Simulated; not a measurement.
# AlN: symmetry broken, then relaxed, part 2 of 2

This session takes AlN and sets out to disturb the structure and relax it again and break the symmetry and see whether a relaxation comes back.

DFT r2SCAN, scalar-relativistic, plane waves, PAW. The steps go on from the part before.

**8. Relaxation of the disturbed structure**

input.yaml

```yaml
crystal:
  lattice:
    - [0.0, 2.1849006246, 2.1849006246]
    - [2.1849006246, 0.0, 2.1849006246]
    - [2.1849006246, 2.1849006246, 0.0]
  atoms:
    - { symbol: Al, position: [0.0227564723, -0.0129838663, -0.0154987839] }
    - { symbol: "N", position: [0.7272435277, 0.7629838663, 0.7654987839] }
basis:
  ecutwfc: 500
kpoints:
  mp_grid: { grid: [8, 8, 8] }
hamiltonian:
  xc: r2scan
scf:
  occupations: { method: gaussian, width: 0.05 }
output:
  forces: true
  stress: true
  eigenvalues: true
relax:
  adjacent_minimum: "off"
  f_tol: 0.01
  max_steps: 80
  cell: { stress_tol: 0.1 }
```

Launch:

```sh
> dft run input.yaml --threads 2 --pin off --max-ram 5120MiB --backend cpu --events-out ev --progress --plain --runs-dir out
```

Log:

```text
Warning: RAYON_NUM_THREADS=2 ignored (pool sized by the plan → 2); use --threads N
Engine: dft, aarch64-unknown-linux-gnu
Pseudopotentials: kind: paw
Pseudopotential: Al, paw, valence charge 3, recommended cutoff 500 eV (meta_gga), Al.paw
Pseudopotential: N, paw, valence charge 5, recommended cutoff 500 eV (meta_gga), N.paw
Functional definition: r2SCAN
  parameter k0 = 0.174
  parameter k1 = 0.065
  parameter a1 = 4.9479
  exchange = r2scan_x(k0 = k0, k1 = k1, a1 = a1)
  correlation = r2scan_c
Crystal: 2 atoms, lattice volume = 20.861 Å³
Basis set: ecut = 500 eV, 531 PW (Γ), exchange–correlation on 96×96×96 points (64 copies of the dense FFT grid, shifted against one another)
Bands: 8, of which v1, the nominal top of the filled ones, is band 4 counted from 1 (3 counted from 0)
Symmetry: 1 space group operations
Space group: P1 (ITA 1), of the structure as read, at distance tolerance 2.8e-5 Å
k-points: 260 of 512 (time reversal used)
Non-local potential: Al, projectors of the file, l = 0: 2, l = 1: 2, l = 2: 1
Non-local potential: N, projectors of the file, l = 0: 2, l = 1: 2, l = 2: 1
PAW form: soft (Blöchl's): semilocal exchange-correlation on the pseudo side does not see the compensation charge
PAW frozen core: Al, regenerated for the run's functional (the file was generated under x = pbe(κ = 0.804, μ = 0.2195149727645171), c = pbe(β = 0.06672455060314922))
PAW frozen core: N, regenerated for the run's functional (the file was generated under x = pbe(κ = 0.804, μ = 0.2195149727645171), c = pbe(β = 0.06672455060314922))
PAW one-centre angular grid: Al, 302 points (default); XC on 160 Gauss nodes
PAW one-centre angular grid: N, 302 points (default); XC on 160 Gauss nodes
Initial density: superposition of atomic densities (neutral atoms: chi_scale 0, normalization atom), corrected by the library's trained network
Initial wavefunctions: pseudopotential atomic-orbital guess
Functional: x = r2scan, c = r2scan; τ floored in thin density (d = 2e-4 eV/Å³)
SCF iter   1: F=—  HF=-928.219885 eV  |F-HF|=—  |Δ(HF+E_count)|=         —  Δρ=7.02e-3  dr2=1.11e-2  dr2_τ=1.60e-1  ethr=1.77e-3  ⟨swp⟩=4.8  Hψ=15640  notcnv=0
preconditioner: auto → none  [insulator: Δε(μ)=3.643 eV  Ē_g=16.531 eV  σ=0.050 eV  W_gap=1.00  n_scr=0 (ndim 8)  ℏωp=23.0 eV  f_vac=0.000  D(μ)=0.00/eV (n_scr^D=0)  ε∞_Penn≈2.9]
SCF iter   2: F=—  HF=-928.289501 eV  |F-HF|=—  |Δ(HF+E_count)|=   6.96e-2  Δρ=4.61e-3  dr2=1.93e-3  dr2_τ=2.10e-4  ethr=1.39e-4  ⟨swp⟩=2.1  Hψ=6271  notcnv=0
SCF iter   3: F=—  HF=-928.289350 eV  |F-HF|=—  |Δ(HF+E_count)|=   1.52e-4  Δρ=1.11e-3  dr2=1.66e-4  dr2_τ=3.72e-5  ethr=2.41e-5  ⟨swp⟩=1.1  Hψ=2094  notcnv=0
SCF iter   4: F=—  HF=-928.289327 eV  |F-HF|=—  |Δ(HF+E_count)|=   2.25e-5  Δρ=2.17e-4  dr2=1.07e-5  dr2_τ=5.99e-7  ethr=2.07e-6  ⟨swp⟩=2.1  Hψ=3140  notcnv=0
SCF iter   5: F=—  HF=-928.289325 eV  |F-HF|=—  |Δ(HF+E_count)|=   2.22e-6  Δρ=4.75e-5  dr2=5.40e-7  dr2_τ=4.38e-8  ethr=1.34e-7  ⟨swp⟩=2.7  Hψ=3066  notcnv=0
SCF iter   6: F=-928.289325 eV  HF=-928.289325 eV  |F-HF|=2.62e-8  |Δ(HF+E_count)|=   3.03e-8  Δρ=1.61e-5  dr2=6.32e-8  dr2_τ=1.10e-9  ethr=1.25e-9  ⟨swp⟩=5.0  Hψ=10518  notcnv=0
SCF 1 converged in 6 iterations: F = -928.289325 eV  dr2 = 6.32e-8
relax step   1: F+E_penalty+E_count = -928.28932480 eV  Δ(F+E_penalty+E_count) = +0.000e0 eV  max|allowed force component| = 1.938e0 eV/Å  Δτ_max = 0.0000 Å  P = +2.477 GPa  Ω = 20.861 Å³  (6 SCF iters, dr2 threshold 1.00e-7 eV, accepted)
Crystal: 2 atoms, lattice volume = 20.907 Å³
Basis set: ecut = 500 eV, 533 PW (Γ), exchange–correlation on 96×96×96 points (64 copies of the dense FFT grid, shifted against one another)
Initial density: handed on by an earlier stage of this run
Initial wavefunctions: those handed on with the density
iter 1 solved again at ethr=5.21e-5 eV; its pass at ethr=3.10e-3 eV (dr2=4.17e-3 eV) is discarded
SCF iter   1: F=—  HF=-928.366030 eV  |F-HF|=—  |Δ(HF+E_count)|=         —  Δρ=4.27e-3  dr2=4.15e-3  dr2_τ=1.61e-2  ethr=5.21e-5  ⟨swp⟩=1.0  Hψ=18884  notcnv=0
preconditioner: auto → none  [insulator: Δε(μ)=3.775 eV  Ē_g=16.462 eV  σ=0.050 eV  W_gap=1.00  n_scr=0 (ndim 8)  ℏωp=23.0 eV  f_vac=0.000  D(μ)=0.00/eV (n_scr^D=0)  ε∞_Penn≈2.9]
SCF iter   2: F=—  HF=-928.364423 eV  |F-HF|=—  |Δ(HF+E_count)|=   1.61e-3  Δρ=1.62e-3  dr2=5.09e-4  dr2_τ=2.02e-5  ethr=5.19e-5  ⟨swp⟩=3.0  Hψ=4004  notcnv=0
SCF iter   3: F=—  HF=-928.364411 eV  |F-HF|=—  |Δ(HF+E_count)|=   1.29e-5  Δρ=4.68e-4  dr2=2.81e-5  dr2_τ=4.71e-6  ethr=6.36e-6  ⟨swp⟩=2.7  Hψ=3106  notcnv=0
SCF iter   4: F=—  HF=-928.364416 eV  |F-HF|=—  |Δ(HF+E_count)|=   5.95e-6  Δρ=2.03e-4  dr2=6.06e-6  dr2_τ=9.64e-7  ethr=3.51e-7  ⟨swp⟩=2.3  Hψ=2996  notcnv=0
SCF iter   5: F=—  HF=-928.364417 eV  |F-HF|=—  |Δ(HF+E_count)|=   8.87e-8  Δρ=6.59e-5  dr2=5.92e-7  dr2_τ=1.89e-8  ethr=7.57e-8  ⟨swp⟩=2.0  Hψ=3033  notcnv=0
SCF iter   6: F=-928.364417 eV  HF=-928.364417 eV  |F-HF|=1.03e-8  |Δ(HF+E_count)|=   4.88e-8  Δρ=1.44e-5  dr2=2.88e-8  dr2_τ=8.16e-10  ethr=2.50e-9  ⟨swp⟩=5.0  Hψ=10362  notcnv=0
SCF 2 converged in 6 iterations: F = -928.364417 eV  dr2 = 2.88e-8
relax step   2: F+E_penalty+E_count = -928.36441662 eV  Δ(F+E_penalty+E_count) = -7.509e-2 eV  max|allowed force component| = 1.307e0 eV/Å  Δτ_max = 0.0259 Å  P = +1.056 GPa  Ω = 20.907 Å³  energy of the carried Pulay correction = -1.199e-5 eV  (6 SCF iters, dr2 threshold 2.00e-7 eV, accepted)
Crystal: 2 atoms, lattice volume = 20.640 Å³
iter 1 solved again at ethr=3.69e-4 eV; its pass at ethr=3.10e-3 eV (dr2=2.95e-2 eV) is discarded
SCF iter   1: F=—  HF=-928.436405 eV  |F-HF|=—  |Δ(HF+E_count)|=         —  Δρ=1.26e-2  dr2=2.99e-2  dr2_τ=4.75e-2  ethr=3.69e-4  ⟨swp⟩=1.0  Hψ=19887  notcnv=0
preconditioner: auto → none  [insulator: Δε(μ)=3.923 eV  Ē_g=16.627 eV  σ=0.050 eV  W_gap=1.00  n_scr=0 (ndim 8)  ℏωp=23.1 eV  f_vac=0.000  D(μ)=0.00/eV (n_scr^D=0)  ε∞_Penn≈2.9]
SCF iter   2: F=—  HF=-928.428128 eV  |F-HF|=—  |Δ(HF+E_count)|=   8.28e-3  Δρ=4.65e-3  dr2=3.15e-3  dr2_τ=1.60e-4  ethr=3.69e-4  ⟨swp⟩=3.0  Hψ=3924  notcnv=0
SCF iter   3: F=—  HF=-928.427469 eV  |F-HF|=—  |Δ(HF+E_count)|=   6.59e-4  Δρ=1.29e-3  dr2=2.45e-4  dr2_τ=5.24e-5  ethr=3.93e-5  ⟨swp⟩=2.5  Hψ=3123  notcnv=0
SCF iter   4: F=—  HF=-928.427431 eV  |F-HF|=—  |Δ(HF+E_count)|=   3.79e-5  Δρ=4.40e-4  dr2=1.93e-5  dr2_τ=3.35e-6  ethr=3.07e-6  ⟨swp⟩=2.7  Hψ=3052  notcnv=0
SCF iter   5: F=—  HF=-928.427434 eV  |F-HF|=—  |Δ(HF+E_count)|=   3.21e-6  Δρ=9.29e-5  dr2=6.96e-7  dr2_τ=3.57e-8  ethr=2.41e-7  ⟨swp⟩=2.0  Hψ=3076  notcnv=0
SCF iter   6: F=-928.427435 eV  HF=-928.427435 eV  |F-HF|=4.69e-9  |Δ(HF+E_count)|=   5.01e-7  Δρ=1.22e-5  dr2=1.47e-8  dr2_τ=9.29e-10  ethr=2.50e-9  ⟨swp⟩=5.0  Hψ=10695  notcnv=0
SCF 3 converged in 6 iterations: F = -928.427435 eV  dr2 = 1.47e-8
relax step   3: F+E_penalty+E_count = -928.42743456 eV  Δ(F+E_penalty+E_count) = -6.302e-2 eV  max|allowed force component| = 1.346e-1 eV/Å  Δτ_max = 0.0383 Å  P = +2.345 GPa  Ω = 20.640 Å³  energy of the carried Pulay correction = +5.663e-5 eV  (6 SCF iters, dr2 threshold 2.00e-7 eV, accepted)
Crystal: 2 atoms, lattice volume = 20.867 Å³
iter 1 solved again at ethr=3.33e-5 eV; its pass at ethr=3.10e-3 eV (dr2=2.67e-3 eV) is discarded
SCF iter   1: F=—  HF=-928.437271 eV  |F-HF|=—  |Δ(HF+E_count)|=         —  Δρ=3.64e-3  dr2=2.53e-3  dr2_τ=1.55e-3  ethr=3.33e-5  ⟨swp⟩=1.0  Hψ=18312  notcnv=0
preconditioner: auto → none  [insulator: Δε(μ)=3.897 eV  Ē_g=16.480 eV  σ=0.050 eV  W_gap=1.00  n_scr=0 (ndim 8)  ℏωp=23.0 eV  f_vac=0.000  D(μ)=0.00/eV (n_scr^D=0)  ε∞_Penn≈2.9]
SCF iter   2: F=—  HF=-928.437151 eV  |F-HF|=—  |Δ(HF+E_count)|=   1.20e-4  Δρ=1.48e-3  dr2=2.64e-4  dr2_τ=5.88e-5  ethr=3.17e-5  ⟨swp⟩=2.7  Hψ=3954  notcnv=0
SCF iter   3: F=—  HF=-928.437110 eV  |F-HF|=—  |Δ(HF+E_count)|=   4.11e-5  Δρ=5.44e-4  dr2=4.12e-5  dr2_τ=4.13e-6  ethr=3.30e-6  ⟨swp⟩=2.0  Hψ=3110  notcnv=0
SCF iter   4: F=—  HF=-928.437109 eV  |F-HF|=—  |Δ(HF+E_count)|=   9.59e-7  Δρ=8.09e-5  dr2=6.42e-7  dr2_τ=9.26e-8  ethr=5.15e-7  ⟨swp⟩=2.2  Hψ=3142  notcnv=0
SCF iter   5: F=-928.437109 eV  HF=-928.437109 eV  |F-HF|=2.70e-8  |Δ(HF+E_count)|=   3.58e-7  Δρ=1.59e-5  dr2=2.18e-8  dr2_τ=1.53e-9  ethr=2.50e-9  ⟨swp⟩=5.1  Hψ=10889  notcnv=0
SCF 4 converged in 5 iterations: F = -928.437109 eV  dr2 = 2.18e-8
relax step   4: F+E_penalty+E_count = -928.43710930 eV  Δ(F+E_penalty+E_count) = -9.675e-3 eV  max|allowed force component| = 2.433e-3 eV/Å  Δτ_max = 0.0044 Å  P = -0.063 GPa  Ω = 20.867 Å³  energy of the carried Pulay correction = -1.576e-6 eV  (5 SCF iters, dr2 threshold 2.00e-7 eV, accepted)
Crystal: 2 atoms, lattice volume = 20.860 Å³
iter 1 solved again at ethr=1.55e-8 eV; its pass at ethr=3.10e-3 eV (dr2=1.24e-6 eV) is discarded
SCF iter   1: F=—  HF=-928.437114 eV  |F-HF|=—  |Δ(HF+E_count)|=         —  Δρ=7.99e-5  dr2=1.29e-6  dr2_τ=9.91e-7  ethr=1.55e-8  ⟨swp⟩=2.5  Hψ=17444  notcnv=0
preconditioner: auto → none  [insulator: Δε(μ)=3.941 eV  Ē_g=16.505 eV  σ=0.050 eV  W_gap=1.00  n_scr=0 (ndim 8)  ℏωp=23.0 eV  f_vac=0.000  D(μ)=0.00/eV (n_scr^D=0)  ε∞_Penn≈2.9]
SCF iter   2: F=—  HF=-928.437114 eV  |F-HF|=—  |Δ(HF+E_count)|=   1.86e-8  Δρ=3.11e-5  dr2=1.11e-7  dr2_τ=4.28e-8  ethr=1.55e-8  ⟨swp⟩=2.1  Hψ=3032  notcnv=0
SCF iter   3: F=-928.437114 eV  HF=-928.437114 eV  |F-HF|=6.28e-9  |Δ(HF+E_count)|=   5.63e-9  Δρ=1.29e-5  dr2=2.05e-8  dr2_τ=1.85e-9  ethr=6.48e-10  ⟨swp⟩=4.0  Hψ=6342  notcnv=0
SCF 5 converged in 3 iterations: F = -928.437114 eV  dr2 = 2.05e-8
relax step   5: F+E_penalty+E_count = -928.43711440 eV  Δ(F+E_penalty+E_count) = -5.100e-6 eV  max|allowed force component| = 1.300e-4 eV/Å  Δτ_max = 0.0001 Å  P = +0.003 GPa  Ω = 20.860 Å³  energy of the carried Pulay correction = +9.868e-8 eV  (3 SCF iters, dr2 threshold 5.18e-8 eV, accepted)
Initial wavefunctions: pseudopotential atomic-orbital guess (no wavefunctions were taken with the density)
iter 1 solved again at ethr=2.86e-8 eV; its pass at ethr=3.10e-3 eV (dr2=2.28e-6 eV) is discarded
SCF iter   1: F=—  HF=-928.437114 eV  |F-HF|=—  |Δ(HF+E_count)|=         —  Δρ=1.29e-5  dr2=2.05e-8  dr2_τ=1.85e-9  ethr=2.86e-8  ⟨swp⟩=3.0  Hψ=21497  notcnv=0
SCF iter   2: F=—  HF=-928.437114 eV  |F-HF|=—  |Δ(HF+E_count)|=   1.59e-7  Δρ=6.81e-6  dr2=4.30e-9  dr2_τ=3.42e-10  ethr=2.56e-10  ⟨swp⟩=2.0  Hψ=3039  notcnv=0
SCF iter   3: F=—  HF=-928.437114 eV  |F-HF|=—  |Δ(HF+E_count)|=   3.76e-9  Δρ=2.79e-6  dr2=1.50e-9  dr2_τ=2.63e-10  ethr=5.37e-11  ⟨swp⟩=2.3  Hψ=2991  notcnv=0
SCF iter   4: F=-928.437114 eV  HF=-928.437114 eV  |F-HF|=1.39e-11  |Δ(HF+E_count)|=  2.50e-10  Δρ=3.96e-7  dr2=1.35e-11  dr2_τ=7.84e-13  ethr=1.00e-12  ⟨swp⟩=2.7  Hψ=7701  notcnv=0
SCF 6 converged in 4 iterations: F = -928.437114 eV  dr2 = 1.35e-11
relax step   6: F+E_penalty+E_count = -928.43711441 eV  Δ(F+E_penalty+E_count) = -3.354e-9 eV  max|allowed force component| = 1.355e-4 eV/Å  Δτ_max = 0.0000 Å  P = +0.002 GPa  Ω = 20.860 Å³  stress off target by 8.09e-3 GPa  SCF on the basis re-selected at this cell (its energy is not comparable with the rows above)  (4 SCF iters)
basis re-selected at this cell: Δ(F+E_penalty+E_count) = -3.354e-9 eV, ΔP = -0.000 GPa vs the last step (what re-selecting the basis moved, of the pressure what is left beyond the Pulay correction that the steps carried, after the strain that the cell walked since its last selection, with what the two solves' SCF thresholds leave and, on support functions, any second-order correction that the steps lacked; it is no measure of the basis error at this ecutwfc). This SCF's stress stands 8.09e-3 GPa from its target on what of the cell is left free (relax.cell.stress_tol is 1.00e-1 GPa) and its largest allowed force component is 1.36e-4 eV/Å (relax.f_tol is 1.00e-2 eV/Å): within both
SCF converged after 4 iterations
Free energy (F): -928.437114 eV
Harris-Foulkes:  -928.437114 eV  (|F-HF|=1.39e-11)
Internal energy: -928.437114 eV  (E = F + TS)
E sigma→0 (E₀):  -928.437114 eV
Fermi energy:    8.661521 eV
--- Per-component energies (eV) ---
  E_band       = 11.406683
  E_kinetic    = 160.459676
  E_local      = -223.560483  (includes V_loc(G=0)·N_el)
  E_nonlocal   = 54.311137
  E_hartree    = 78.217486
  E_xc         = -98.826159
  E_vxc        = -119.110412  (∫ρ·V_xc dr)
  E_paw        = -602.466866  (= ΣΔE_a)
  E_vpaw       = -23.520802  (= ΣTr[D̂ρ^β])
  E_aug_tail   = 0.000016  (compensation charges beyond the density's cutoff)
  E_vtau       = 6.392576  (kinetic-family band-sum trace: ∫τ·v_τ [+ j·A + Jᵃ·Aᵃ] dr)
  E_ewald      = -296.482249
  E_core_change = -0.089673  (= ΣΔE_core)
  E_smearing   = -0.000000  (= −TS)
  E_closure    = 0.000000  (closes the sum)
  Σ components = -928.437114   (vs F -928.437114, Δ=0.00e0)
--- Forces (eV/Å), atoms counted from 1 ---
  atom   1  Al     0.00007122    -0.00013586    -0.00009798
  atom   2  N     -0.00007035     0.00013518     0.00009742
  max |Σ_I F_I| component: 8.75e-7 eV/Å
--- Stress (GPa, compression-positive) ---
        0.008092       0.000131      -0.000079
        0.000131      -0.000341      -0.001317
       -0.000079      -0.001317      -0.000863
  P = ⅓ Tr σ = 0.0023 GPa (0.023 kbar)
--- Band table (eV; the first three rows and the last of 260) ---
  k-point 0: bands = ["-9.0458", "6.6910", "6.6911", "6.6913", "11.5329", "20.2122", "20.2123", "20.2124"]
  k-point 1: bands = ["-8.8192", "5.5179", "6.6114", "6.6117", "12.4846", "19.6484", "20.3887", "20.3890"]
  k-point 2: bands = ["-8.2019", "3.4067", "6.4315", "6.4320", "13.8732", "18.6315", "19.9007", "19.9017"]
  k-point 259: bands = ["-7.0434", "0.8002", "6.2024", "6.2028", "14.8758", "17.4958", "18.6355", "18.6365"]
--- Relaxed structure (5 steps of the walk, 5 accepted, 1 SCFs on fresh bases) ---
  F+E_penalty+E_count = -928.43711441 eV   max|allowed force component| = 1.355e-4 eV/Å   (the final SCF, on the basis selected at the relaxed cell)
  cell:  # Å, volume = 20.8601 Å³
    - [-6.045992646315331e-6, 2.1849361274718033, 2.1849439916281144]
    - [2.1847969816371973, 6.129144440280705e-6, 2.184931816491028]
    - [2.1847967245058646, 2.184923695203384, 6.386275772875188e-6]
  atoms:
    - { symbol: Al, position: [3.2671378999432288e-6, -1.3801544651037978e-6, -8.269675374834181e-7] }
    - { symbol: N, position: [0.7499967328620998, 0.7500013801544652, 0.7500008269675376] }
```

Run time: 35 s. Hardware: 2 threads of Arm Neoverse V1, shared host; peak memory 0.44 GiB.

Step by step:

```
step  energy from step 1 (eV/cell)  largest force component (eV/Å)  pressure (GPa)  volume (Å³)
   1                        0.0000                          1.9384            2.48        20.86
   2                       -0.0751                          1.3073            1.06        20.91
   3                       -0.1381                          0.1346            2.34        20.64
   4                       -0.1478                          0.0024           -0.06        20.87
   5                       -0.1478                          0.0001            0.00        20.86
   6                       -0.1478                          0.0001            0.00        20.86
```

Step 1 is the start. Step 6 repeats the geometry before it on a plane-wave basis chosen anew for that cell, so its energy need not be comparable with the rows above.

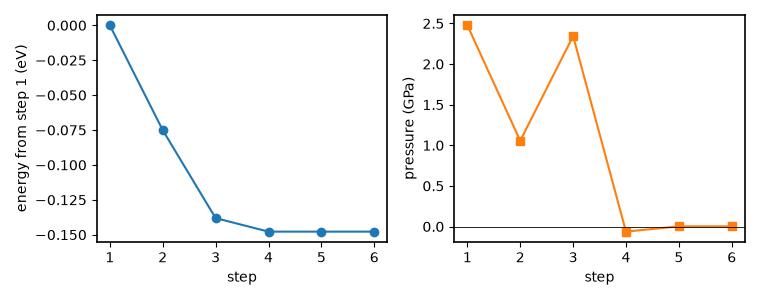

Energy and pressure along the relaxation.

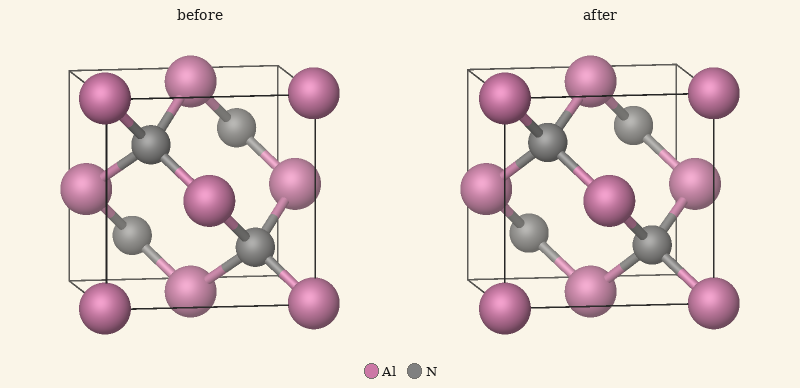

Before and after, at one scale. The change is too small to see at this scale.

|  | before | after | change |
| --- | --- | --- | --- |
| a (Å) | 3.090 | 3.090 | 0.0 % |
| b (Å) | 3.090 | 3.090 | 0.0 % |
| c (Å) | 3.090 | 3.090 | 0.0 % |
| volume (Å³/atom) | 10.43 | 10.43 | 0.0 % |
| shortest distance (Å) | 1.779 | 1.892 | +6.4 % |
| space group (0.01 Å) | P1 | F-43m | changed |

**9. What came out**

What follows sums up all 2 parts. Changes of volume or cell count from the first structure of part 1.

| quantity | value |
| --- | --- |
| cost of the disturbance (symmetry broken, then relaxed, step 3) | 1397.7 meV/atom |
| end of the relaxation, from the reference (symmetry broken, then relaxed, step 3) | +320.3 meV/atom |
| final space group (symmetry broken, then relaxed, step 3) | P1 (tolerance 0.05 Å; reference F-43m) |
| cost of the disturbance (symmetry broken, then relaxed, step 6) | 73.9 meV/atom |
| end of the relaxation, from the reference (symmetry broken, then relaxed, step 6) | -0.0 meV/atom |
| final space group (symmetry broken, then relaxed, step 6) | F-43m (tolerance 0.05 Å; reference F-43m) |
| volume change (symmetry broken, then relaxed, step 6) | -0.00 % |

**Reading.** Symmetry broken, then relaxed, step 3: it ends 320.3 meV/atom above the reference, since the strained cell was held fixed. Symmetry broken, then relaxed, step 6: the relaxation returns to the undisturbed structure, within 1.5 meV/atom: a sign of a true local minimum against this disturbance. Where forces pass 15 eV/Å atoms stand far too close, the PAW spheres overlap strongly and those numbers are rough.
